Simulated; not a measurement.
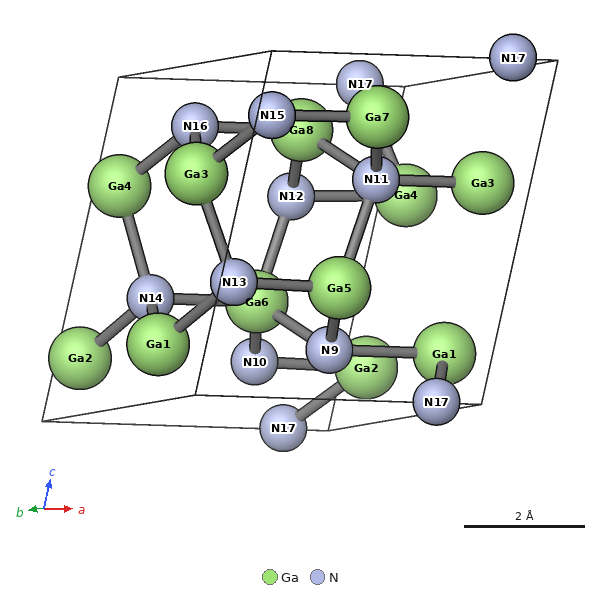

Figure 1. The starting structure (ball-and-stick view of the cell of the calculation, seen at an oblique angle; atoms are numbered from 1 in the order of the input). An atom can appear more than once, as a periodic image. Near neighbours in the periodic cell (some may lie outside the picture): Ga has 5 N at 1.93 to 2.10 Å; Ga has 4 N at 1.89 to 1.99 Å; N has 4 Ga at 1.89 to 2.10 Å; N has 3 Ga at 2.03 to 2.06 Å.

Geometry relaxation, with input and output: Ga8N9 (charge −1) (part 1 of 3)

The run: geometry relaxation of Ga8N9 (defect cell, 17 atoms in the cell, total charge −1). Method and program: DFT PBE, scalar-relativistic, plane waves, PAW, no spin polarisation.

The structure derives from an entry of the Crystallography Open Database. Figures and captions count atoms from 1; the log counts them from 0 in places.

## The program's output
```
Engine: dft, x86_64-unknown-linux-gnu
Pseudopotentials: kind: paw
Pseudopotential: Ga, paw, valence charge 13, recommended cutoff 420 eV (normal), Ga.paw
Pseudopotential: N, paw, valence charge 5, recommended cutoff 420 eV (normal), N.paw
Functional definition: PBE
  parameter kappa = 0.804
  parameter beta = 0.06672455060314922
  exchange = pbe_x(kappa = kappa, mu = beta*pi^2/3)
  correlation = pbe_c(beta = beta)
Crystal: 17 atoms, lattice volume = 188.131 Å³
Basis set: ecut = 420 eV, 3713 PW (Γ), exchange–correlation on 72×90×90 points (8 copies of the dense FFT grid, shifted against one another)
Bands: 92, of which v1, the nominal top of the filled ones, is band 75 counted from 1 (74 counted from 0)
Symmetry: 1 space group operations
Space group: P1 (ITA 1), of the structure as read, at distance tolerance 5.7e-5 Å
k-points: 14 of 27 (time reversal used)
Non-local potential: Ga, projectors of the file, l = 0: 2, l = 1: 2, l = 2: 3, l = 3: 1
Non-local potential: N, projectors of the file, l = 0: 2, l = 1: 2, l = 2: 1
PAW form: soft (Blöchl's): semilocal exchange-correlation on the pseudo side does not see the compensation charge
PAW one-centre angular grid: Ga, 590 points (default); XC on 64 Gauss nodes
PAW one-centre angular grid: N, 110 points (default); XC on 64 Gauss nodes
Initial density: superposition of atomic densities (neutral atoms scaled as one to the charged cell's electrons: chi_scale 0, normalization atom), corrected by the library's trained network
Initial wavefunctions: pseudopotential atomic-orbital guess
Functional: x = pbe(κ = 0.804, μ = 0.2195149727645171), c = pbe(β = 0.06672455060314922)
SCF iter   1: F=—  HF=-33708.728989 eV  |F-HF|=—  |Δ(HF+E_count)|=         —  Δρ=3.47e-2  dr2=1.96e0  ethr=1.77e-3  ⟨swp⟩=6.3  Hψ=4455  notcnv=0  defer=34
preconditioner: auto → Kerker (q_TF=auto, 2.627 Å⁻¹)  [metal: Δε(μ)=0.002 eV  Ē_g=15.555 eV  σ=0.010 eV  W_gap=0.12  n_scr=58 (ndim 8)  ℏωp=33.2 eV  f_vac=0.010  D(μ)=35.51/eV (n_scr^D=626)]
SCF iter   2: F=—  HF=-33708.267680 eV  |F-HF|=—  |Δ(HF+E_count)|=   4.61e-1  Δρ=1.41e-2  dr2=5.00e-1  ethr=1.31e-3  ⟨swp⟩=3.0  Hψ=2507  notcnv=0  defer=145
SCF iter   3: F=—  HF=-33708.137538 eV  |F-HF|=—  |Δ(HF+E_count)|=   1.30e-1  Δρ=7.22e-3  dr2=1.28e-1  ethr=3.33e-4  ⟨swp⟩=2.8  Hψ=2146  notcnv=0  defer=145
SCF iter   4: F=—  HF=-33708.108719 eV  |F-HF|=—  |Δ(HF+E_count)|=   2.88e-2  Δρ=3.15e-3  dr2=1.94e-2  ethr=8.54e-5  ⟨swp⟩=2.1  Hψ=2388  notcnv=0  defer=144
SCF iter   5: F=—  HF=-33708.109028 eV  |F-HF|=—  |Δ(HF+E_count)|=   3.09e-4  Δρ=3.85e-3  dr2=1.32e-2  ethr=1.30e-5  ⟨swp⟩=2.9  Hψ=2264  notcnv=0  defer=144
SCF iter   6: F=—  HF=-33708.107473 eV  |F-HF|=—  |Δ(HF+E_count)|=   1.56e-3  Δρ=6.73e-4  dr2=7.31e-4  ethr=8.79e-6  ⟨swp⟩=2.0  Hψ=1242  notcnv=0  defer=144
SCF iter   7: F=—  HF=-33708.107578 eV  |F-HF|=—  |Δ(HF+E_count)|=   1.06e-4  Δρ=3.92e-4  dr2=1.78e-4  ethr=4.87e-7  ⟨swp⟩=2.0  Hψ=2145  notcnv=0  defer=144
SCF iter   8: F=—  HF=-33708.107561 eV  |F-HF|=—  |Δ(HF+E_count)|=   1.73e-5  Δρ=1.50e-4  dr2=4.30e-5  ethr=1.19e-7  ⟨swp⟩=2.0  Hψ=2043  notcnv=0  defer=144
SCF iter   9: F=—  HF=-33708.107556 eV  |F-HF|=—  |Δ(HF+E_count)|=   4.95e-6  Δρ=1.09e-4  dr2=1.28e-5  ethr=1.04e-8  ⟨swp⟩=15.7  Hψ=12165  notcnv=0
SCF iter  10: F=-33708.107552 eV  HF=-33708.107554 eV  |F-HF|=1.68e-6  |Δ(HF+E_count)|=   1.86e-6  Δρ=3.76e-5  dr2=3.55e-6  ethr=8.56e-9  ⟨swp⟩=9.1  Hψ=10689  notcnv=0
SCF 1 converged in 10 iterations: F = -33708.107552 eV  dr2 = 3.55e-6
  greatest PAW one-centre occupation: 0.996 electrons in one spin orbital (limit 2), on the Ga atom at site 3 (counted from 0), in its partial waves of l = 2
relax step   1: F+E_penalty+E_count = -33708.10755242 eV  Δ(F+E_penalty+E_count) = +0.000e0 eV  max|allowed force component| = 1.577e0 eV/Å  Δτ_max = 0.0000 Å  (10 SCF iters, dr2 threshold 1.56e-5 eV, accepted)
Initial density: handed on by an earlier stage of this run
Initial wavefunctions: those handed on with the density
iter 1 solved again at ethr=5.74e-5 eV; its pass at ethr=3.10e-3 eV (dr2=8.60e-2 eV) is discarded
SCF iter   1: F=—  HF=-33708.515408 eV  |F-HF|=—  |Δ(HF+E_count)|=         —  Δρ=1.04e-2  dr2=8.58e-2  ethr=5.74e-5  ⟨swp⟩=1.4  Hψ=4750  notcnv=0  defer=142
preconditioner: auto → Kerker (q_TF=auto, 2.627 Å⁻¹)  [metal: Δε(μ)=0.004 eV  Ē_g=16.143 eV  σ=0.010 eV  W_gap=0.24  n_scr=58 (ndim 8)  ℏωp=33.2 eV  f_vac=0.008  D(μ)=34.70/eV (n_scr^D=626)]
SCF iter   2: F=—  HF=-33708.506305 eV  |F-HF|=—  |Δ(HF+E_count)|=   9.10e-3  Δρ=5.51e-3  dr2=2.99e-2  ethr=5.72e-5  ⟨swp⟩=2.0  Hψ=1231  notcnv=0  defer=142
SCF iter   3: F=—  HF=-33708.503134 eV  |F-HF|=—  |Δ(HF+E_count)|=   3.17e-3  Δρ=4.10e-3  dr2=1.44e-2  ethr=1.99e-5  ⟨swp⟩=2.3  Hψ=1741  notcnv=0  defer=142
SCF iter   4: F=—  HF=-33708.501615 eV  |F-HF|=—  |Δ(HF+E_count)|=   1.52e-3  Δρ=7.16e-4  dr2=1.18e-3  ethr=9.57e-6  ⟨swp⟩=2.0  Hψ=1231  notcnv=0  defer=145
SCF iter   5: F=—  HF=-33708.501422 eV  |F-HF|=—  |Δ(HF+E_count)|=   1.93e-4  Δρ=5.21e-4  dr2=3.31e-4  ethr=7.88e-7  ⟨swp⟩=3.0  Hψ=2472  notcnv=0  defer=145
SCF iter   6: F=—  HF=-33708.501389 eV  |F-HF|=—  |Δ(HF+E_count)|=   3.31e-5  Δρ=1.42e-4  dr2=5.75e-5  ethr=6.67e-8  ⟨swp⟩=13.8  Hψ=11276  notcnv=0
SCF iter   7: F=-33708.501373 eV  HF=-33708.501391 eV  |F-HF|=1.80e-5  |Δ(HF+E_count)|=   2.48e-6  Δρ=9.07e-5  dr2=1.89e-5  ethr=3.84e-8  ⟨swp⟩=11.1  Hψ=11755  notcnv=0
SCF 2 converged in 7 iterations: F = -33708.501373 eV  dr2 = 1.89e-5
[... from here on the iterations of each SCF are left out, up to the last one ...]
relax step   2: F+E_penalty+E_count = -33708.50137299 eV  Δ(F+E_penalty+E_count) = -3.938e-1 eV  max|allowed force component| = 6.941e-1 eV/Å  Δτ_max = 0.1123 Å  (7 SCF iters, dr2 threshold 1.00e-4 eV, accepted)
preconditioner: auto → Kerker (q_TF=auto, 2.627 Å⁻¹)  [metal: Δε(μ)=0.011 eV  Ē_g=16.162 eV  σ=0.010 eV  W_gap=0.47  n_scr=58 (ndim 8)  ℏωp=33.2 eV  f_vac=0.008  D(μ)=40.29/eV (n_scr^D=754)]
SCF 3 converged in 7 iterations: F = -33708.569147 eV  dr2 = 9.00e-6
relax step   3: F+E_penalty+E_count = -33708.56914684 eV  Δ(F+E_penalty+E_count) = -6.777e-2 eV  max|allowed force component| = 2.634e-1 eV/Å  Δτ_max = 0.0300 Å  (7 SCF iters, dr2 threshold 3.01e-5 eV, accepted)
preconditioner: auto → Kerker (q_TF=auto, 2.627 Å⁻¹)  [metal: Δε(μ)=0.001 eV  Ē_g=16.148 eV  σ=0.010 eV  W_gap=0.03  n_scr=58 (ndim 8)  ℏωp=33.2 eV  f_vac=0.008  D(μ)=44.06/eV (n_scr^D=898)]
SCF 4 converged in 7 iterations: F = -33708.581521 eV  dr2 = 3.59e-6
relax step   4: F+E_penalty+E_count = -33708.58152111 eV  Δ(F+E_penalty+E_count) = -1.237e-2 eV  max|allowed force component| = 1.633e-1 eV/Å  Δτ_max = 0.0228 Å  (7 SCF iters, dr2 threshold 9.98e-6 eV, accepted)
preconditioner: auto → Resta (q_TF=auto, 2.627 Å⁻¹)  ε∞=5.2  [insulator: Δε(μ)=0.011 eV  Ē_g=16.156 eV  σ=0.010 eV  W_gap=0.54  n_scr=58 (ndim 8)  ℏωp=33.2 eV  f_vac=0.008  D(μ)=19.33/eV (n_scr^D=276)  ε∞_Penn≈5.2]
SCF 5 converged in 7 iterations: F = -33708.593618 eV  dr2 = 1.04e-6
relax step   5: F+E_penalty+E_count = -33708.59361843 eV  Δ(F+E_penalty+E_count) = -1.210e-2 eV  max|allowed force component| = 1.157e-1 eV/Å  Δτ_max = 0.0482 Å  (7 SCF iters, dr2 threshold 3.84e-6 eV, accepted)
preconditioner: auto → Resta (q_TF=auto, 2.627 Å⁻¹)  ε∞=5.2  [insulator: Δε(μ)=0.046 eV  Ē_g=16.147 eV  σ=0.010 eV  W_gap=1.00  n_scr=58 (ndim 8)  ℏωp=33.2 eV  f_vac=0.008  D(μ)=0.13/eV (n_scr^D=0)  ε∞_Penn≈5.2]
preconditioner: auto → Kerker (q_TF=auto, 2.627 Å⁻¹)  [metal: Δε(μ)=0.009 eV  Ē_g=16.142 eV  σ=0.010 eV  W_gap=0.48  n_scr=58 (ndim 8)  ℏωp=33.2 eV  f_vac=0.008  D(μ)=18.96/eV (n_scr^D=276)]
SCF 6 converged in 8 iterations: F = -33708.609665 eV  dr2 = 2.43e-6
relax step   6: F+E_penalty+E_count = -33708.60966490 eV  Δ(F+E_penalty+E_count) = -1.605e-2 eV  max|allowed force component| = 2.008e-1 eV/Å  Δτ_max = 0.0651 Å  (8 SCF iters, dr2 threshold 5.15e-6 eV, accepted)
preconditioner: auto → Resta (q_TF=auto, 2.627 Å⁻¹)  ε∞=5.2  [insulator: Δε(μ)=0.721 eV  Ē_g=16.140 eV  σ=0.010 eV  W_gap=1.00  n_scr=58 (ndim 8)  ℏωp=33.2 eV  f_vac=0.007  D(μ)=0.00/eV (n_scr^D=0)  ε∞_Penn≈5.2]
SCF 7 converged in 6 iterations: F = -33708.570027 eV  dr2 = 5.34e-6
relax step   7: F+E_penalty+E_count = -33708.57002678 eV  Δ(F+E_penalty+E_count) = +3.964e-2 eV  max|allowed force component| = 8.994e-1 eV/Å  Δτ_max = 0.1979 Å  (6 SCF iters, dr2 threshold 2.02e-5 eV, rejected (line search))
preconditioner: auto → Kerker (q_TF=auto, 2.627 Å⁻¹)  [metal: Δε(μ)=0.005 eV  Ē_g=16.134 eV  σ=0.010 eV  W_gap=0.25  n_scr=58 (ndim 8)  ℏωp=33.2 eV  f_vac=0.007  D(μ)=24.41/eV (n_scr^D=356)]
preconditioner: auto → Resta (q_TF=auto, 2.627 Å⁻¹)  ε∞=5.2  [insulator: Δε(μ)=0.027 eV  Ē_g=16.131 eV  σ=0.010 eV  W_gap=0.94  n_scr=58 (ndim 8)  ℏωp=33.2 eV  f_vac=0.007  D(μ)=3.55/eV (n_scr^D=20)  ε∞_Penn≈5.2]
SCF 8 converged in 8 iterations: F = -33708.642555 eV  dr2 = 7.04e-8
relax step   8: F+E_penalty+E_count = -33708.64255540 eV  Δ(F+E_penalty+E_count) = -3.289e-2 eV  max|allowed force component| = 3.197e-1 eV/Å  Δτ_max = 0.0471 Å  (8 SCF iters, accepted)
preconditioner: auto → Resta (q_TF=auto, 2.627 Å⁻¹)  ε∞=5.2  [insulator: Δε(μ)=0.422 eV  Ē_g=16.136 eV  σ=0.010 eV  W_gap=1.00  n_scr=58 (ndim 8)  ℏωp=33.2 eV  f_vac=0.007  D(μ)=0.00/eV (n_scr^D=0)  ε∞_Penn≈5.2]
SCF 9 converged in 6 iterations: F = -33708.738841 eV  dr2 = 3.50e-6
relax step   9: F+E_penalty+E_count = -33708.73884144 eV  Δ(F+E_penalty+E_count) = -9.629e-2 eV  max|allowed force component| = 9.311e-1 eV/Å  Δτ_max = 0.1000 Å  (6 SCF iters, dr2 threshold 1.00e-4 eV, accepted)
preconditioner: auto → Resta (q_TF=auto, 2.627 Å⁻¹)  ε∞=5.2  [insulator: Δε(μ)=0.759 eV  Ē_g=16.156 eV  σ=0.010 eV  W_gap=1.00  n_scr=58 (ndim 8)  ℏωp=33.2 eV  f_vac=0.007  D(μ)=0.00/eV (n_scr^D=0)  ε∞_Penn≈5.2]
SCF 10 converged in 6 iterations: F = -33708.944512 eV  dr2 = 5.03e-6
relax step  10: F+E_penalty+E_count = -33708.94451183 eV  Δ(F+E_penalty+E_count) = -2.057e-1 eV  max|allowed force component| = 1.566e0 eV/Å  Δτ_max = 0.1458 Å  (6 SCF iters, dr2 threshold 1.00e-4 eV, accepted)
preconditioner: auto → Resta (q_TF=auto, 2.627 Å⁻¹)  ε∞=5.2  [insulator: Δε(μ)=0.766 eV  Ē_g=16.241 eV  σ=0.010 eV  W_gap=1.00  n_scr=58 (ndim 8)  ℏωp=33.2 eV  f_vac=0.007  D(μ)=0.00/eV (n_scr^D=0)  ε∞_Penn≈5.2]
SCF 11 converged in 6 iterations: F = -33709.377718 eV  dr2 = 5.54e-6
relax step  11: F+E_penalty+E_count = -33709.37771817 eV  Δ(F+E_penalty+E_count) = -4.332e-1 eV  max|allowed force component| = 1.395e0 eV/Å  Δτ_max = 0.1957 Å  (6 SCF iters, dr2 threshold 1.00e-4 eV, accepted)
preconditioner: auto → Resta (q_TF=auto, 2.627 Å⁻¹)  ε∞=5.1  [insulator: Δε(μ)=0.680 eV  Ē_g=16.343 eV  σ=0.010 eV  W_gap=1.00  n_scr=58 (ndim 8)  ℏωp=33.2 eV  f_vac=0.008  D(μ)=0.00/eV (n_scr^D=0)  ε∞_Penn≈5.1]
SCF 12 converged in 6 iterations: F = -33709.779839 eV  dr2 = 7.47e-6
relax step  12: F+E_penalty+E_count = -33709.77983902 eV  Δ(F+E_penalty+E_count) = -4.021e-1 eV  max|allowed force component| = 8.961e-1 eV/Å  Δτ_max = 0.1953 Å  (6 SCF iters, dr2 threshold 1.00e-4 eV, accepted)
preconditioner: auto → Resta (q_TF=auto, 2.627 Å⁻¹)  ε∞=5.1  [insulator: Δε(μ)=0.582 eV  Ē_g=16.393 eV  σ=0.010 eV  W_gap=1.00  n_scr=58 (ndim 8)  ℏωp=33.2 eV  f_vac=0.008  D(μ)=0.00/eV (n_scr^D=0)  ε∞_Penn≈5.1]
SCF 13 converged in 6 iterations: F = -33710.132280 eV  dr2 = 6.81e-6
relax step  13: F+E_penalty+E_count = -33710.13228025 eV  Δ(F+E_penalty+E_count) = -3.524e-1 eV  max|allowed force component| = 9.662e-1 eV/Å  Δτ_max = 0.1951 Å  (6 SCF iters, dr2 threshold 1.00e-4 eV, accepted)
preconditioner: auto → Resta (q_TF=auto, 2.627 Å⁻¹)  ε∞=5.1  [insulator: Δε(μ)=0.459 eV  Ē_g=16.469 eV  σ=0.010 eV  W_gap=1.00  n_scr=58 (ndim 8)  ℏωp=33.2 eV  f_vac=0.008  D(μ)=0.00/eV (n_scr^D=0)  ε∞_Penn≈5.1]
SCF 14 converged in 6 iterations: F = -33710.520954 eV  dr2 = 1.14e-5
relax step  14: F+E_penalty+E_count = -33710.52095407 eV  Δ(F+E_penalty+E_count) = -3.887e-1 eV  max|allowed force component| = 9.932e-1 eV/Å  Δτ_max = 0.2000 Å  (6 SCF iters, dr2 threshold 1.00e-4 eV, accepted)
preconditioner: auto → Resta (q_TF=auto, 2.627 Å⁻¹)  ε∞=5.0  [insulator: Δε(μ)=0.352 eV  Ē_g=16.552 eV  σ=0.010 eV  W_gap=1.00  n_scr=58 (ndim 8)  ℏωp=33.2 eV  f_vac=0.009  D(μ)=0.00/eV (n_scr^D=0)  ε∞_Penn≈5.0]
SCF 15 converged in 6 iterations: F = -33710.904332 eV  dr2 = 5.74e-6
relax step  15: F+E_penalty+E_count = -33710.90433244 eV  Δ(F+E_penalty+E_count) = -3.834e-1 eV  max|allowed force component| = 5.605e-1 eV/Å  Δτ_max = 0.1947 Å  (6 SCF iters, dr2 threshold 1.00e-4 eV, accepted)
preconditioner: auto → Resta (q_TF=auto, 2.627 Å⁻¹)  ε∞=5.0  [insulator: Δε(μ)=0.385 eV  Ē_g=16.626 eV  σ=0.010 eV  W_gap=1.00  n_scr=58 (ndim 8)  ℏωp=33.2 eV  f_vac=0.010  D(μ)=0.00/eV (n_scr^D=0)  ε∞_Penn≈5.0]
SCF 16 converged in 6 iterations: F = -33711.274100 eV  dr2 = 1.14e-5
relax step  16: F+E_penalty+E_count = -33711.27409956 eV  Δ(F+E_penalty+E_count) = -3.698e-1 eV  max|allowed force component| = 3.195e-1 eV/Å  Δτ_max = 0.2000 Å  (6 SCF iters, dr2 threshold 1.00e-4 eV, accepted)
preconditioner: auto → Resta (q_TF=auto, 2.627 Å⁻¹)  ε∞=5.0  [insulator: Δε(μ)=0.462 eV  Ē_g=16.614 eV  σ=0.010 eV  W_gap=1.00  n_scr=58 (ndim 8)  ℏωp=33.2 eV  f_vac=0.010  D(μ)=0.00/eV (n_scr^D=0)  ε∞_Penn≈5.0]
SCF 17 converged in 6 iterations: F = -33711.312362 eV  dr2 = 1.15e-5
relax step  17: F+E_penalty+E_count = -33711.31236247 eV  Δ(F+E_penalty+E_count) = -3.826e-2 eV  max|allowed force component| = 4.188e-1 eV/Å  Δτ_max = 0.1766 Å  (6 SCF iters, dr2 threshold 3.25e-5 eV, accepted)
preconditioner: auto → Resta (q_TF=auto, 2.627 Å⁻¹)  ε∞=5.0  [insulator: Δε(μ)=0.538 eV  Ē_g=16.616 eV  σ=0.010 eV  W_gap=1.00  n_scr=58 (ndim 8)  ℏωp=33.2 eV  f_vac=0.010  D(μ)=0.00/eV (n_scr^D=0)  ε∞_Penn≈5.0]
SCF 18 converged in 5 iterations: F = -33711.342310 eV  dr2 = 9.53e-6
```

Run time: a run of the PBE relaxation behind this (17 atoms in its input) took 7.5 min of wall time on 2 threads of Intel Xeon at 2.1 GHz (Emerald Rapids), with a peak memory of 0.65 GiB. Launch command: `dft run input.yaml --threads 2 --pin off --max-ram 5120MiB --backend cpu --events-out ev --progress --plain --runs-dir out`. The host was shared, so the time is rough. The program was a development build.
